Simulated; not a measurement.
Related calculations, starting from WS2 (Tungstenite).

```cif
data_structure
_symmetry_space_group_name_H-M 'P 1'
_symmetry_Int_Tables_number 1
_cell_length_a 3.1532
_cell_length_b 3.1532
_cell_length_c 12.3230
_cell_angle_alpha 90.000
_cell_angle_beta 90.000
_cell_angle_gamma 120.000
_cell_volume 106.11
loop_
_atom_site_label
_atom_site_type_symbol
_atom_site_fract_x
_atom_site_fract_y
_atom_site_fract_z
_atom_site_occupancy
W1 W 0.33333 0.66667 0.25000 1
W2 W 0.66667 0.33333 0.75000 1
S3 S 0.33333 0.66667 0.62250 1
S4 S 0.66667 0.33333 0.12250 1
S5 S 0.33333 0.66667 0.87750 1
S6 S 0.66667 0.33333 0.37750 1
```

The cell and positions come from the Crystallography Open Database and are kept as given unless a step says otherwise. Spin-orbit coupling is left out unless a run names it.

Gaps on one mesh (6×6×2 mesh, 442 empty bands, screening to 150 eV, PAW set soft_1 files) as the start is changed. Program: an electronic-structure code.

```csv
run,exact-exchange fraction,start gap (eV),G0W0 gap (eV)
PBE,0,0.978,1.370
PBE with 15 % screened exact exchange,0.15,1.284,1.491
PBE with 20 % screened exact exchange,0.2,1.392,1.532
PBE with 75 % screened exact exchange,0.75,2.728,1.974
PBE with 90 % screened exact exchange,0.9,3.141,2.094
```

**Question.** Fit the last column against the exact-exchange fraction by a straight line and predict the withheld run, PBE with 10 % screened exact exchange (exact-exchange fraction = 0.1). How good is the prediction?

Least squares: the means are x = 0.4 and y = 1.692 eV; Σ(x − x̄)(y − ȳ) = 0.5107 and Σ(x − x̄)² = 0.635, so the slope is 0.8042.

G0W0: 1.370 +0.8042 x eV, with an r.m.s. residual of 0.001 eV. It predicts 1.451 eV; the run gave 1.451 eV, a miss of +0.000 eV, 0 % of the range of the series. The prediction is good.

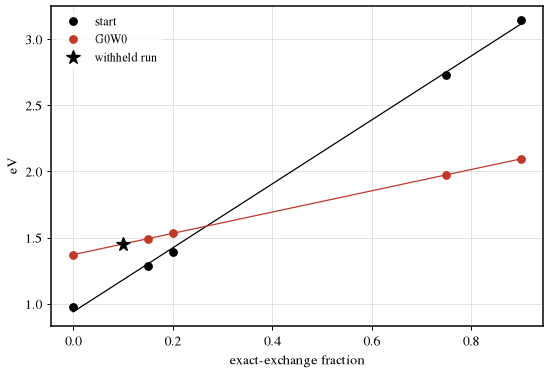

The fit and the withheld run.

The start's gap rises by 2.42 eV per unit and the G0W0 gap by 0.80 eV, 33 % of it: G0W0 removes part of the dependence on its start, not all.

Limits: not at the basis limit; no spin-orbit coupling; coarse k mesh.

Wall times in the study that this comes from, which may hold more runs than are used here (G0W0, WS2, 6 atoms, k-mesh 6×6×2, cutoff 420 eV, 442 empty bands, screening cutoff 150 eV, contour deformation), all on 1 × NVIDIA H100 80GB HBM3 (shared by up to 3 runs) with 4 threads of AMD EPYC 7R13 (Zen 3), shared host:

| level | runs | wall time |
| --- | --- | --- |
| PBE | 1 | 27 s |
| screened hybrid | 5 | 48 to 62 s each |

[Paths, hosts, dates, memory and timing lines, banners, echoed tables and standing remarks are left out of the program output.]

[Logs are printed without paths, hosts, clocks, repeated set-up lines and the standing remarks that a program may print on its own settings, such as how far it seeks lower states.]

[Runs of the session that timed out or met a known fault of the program may be left out.]

[Cells called generated may have been cut or substituted from an entry of the Crystallography Open Database or the Materials Project.]

[Hosts, paths, dates, database ids (printed as entryN), source tags and the programs' standing remarks are cut or masked in the printed files.]
